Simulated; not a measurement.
# How AlFe expands on heating

AlFe (space group Pm3̄m, No. 221), with a = 2.816 Å. Computed with LDA phonons from the program in the quasi-harmonic approximation.

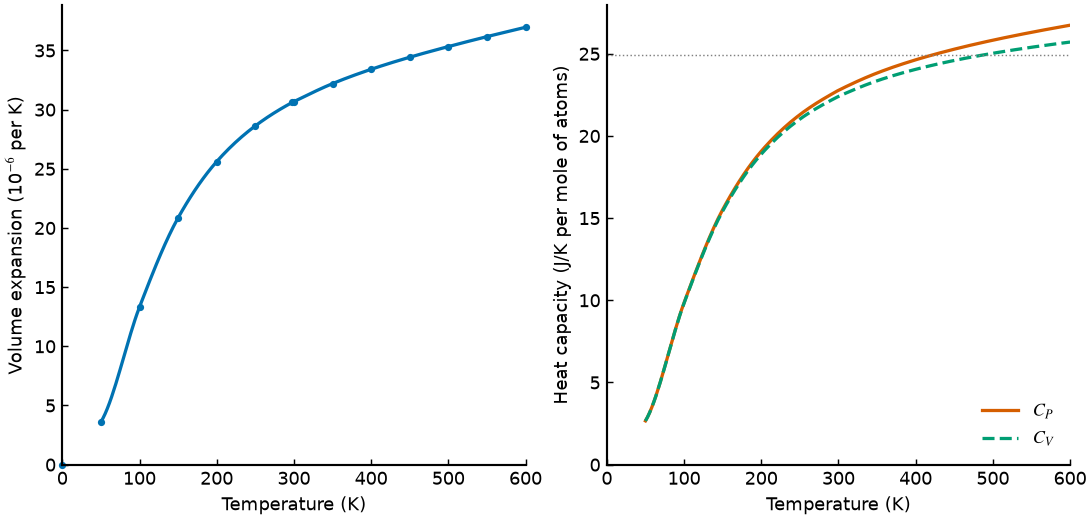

At 300 K the volume grows by 30.7 × 10⁻⁶ per kelvin, which is 10.2 × 10⁻⁶ for a length. At 600 K the heat capacity at constant pressure exceeds that at constant volume by 1.0 J/K per mole of atoms. These are quasi-harmonic values: phonons at several volumes, no other anharmonic effects.

The run is spin-polarised and ferromagnetic; other magnetic orders weren't compared here.

Measured cost: 34 min on 8 threads of Arm Neoverse V1, shared host (DFPT phonons and thermal expansion, LDA, spin-polarised, AlFe, 2 atoms, k-mesh 16×16×16, cutoff 487.2 eV, q-mesh 4×4×4).
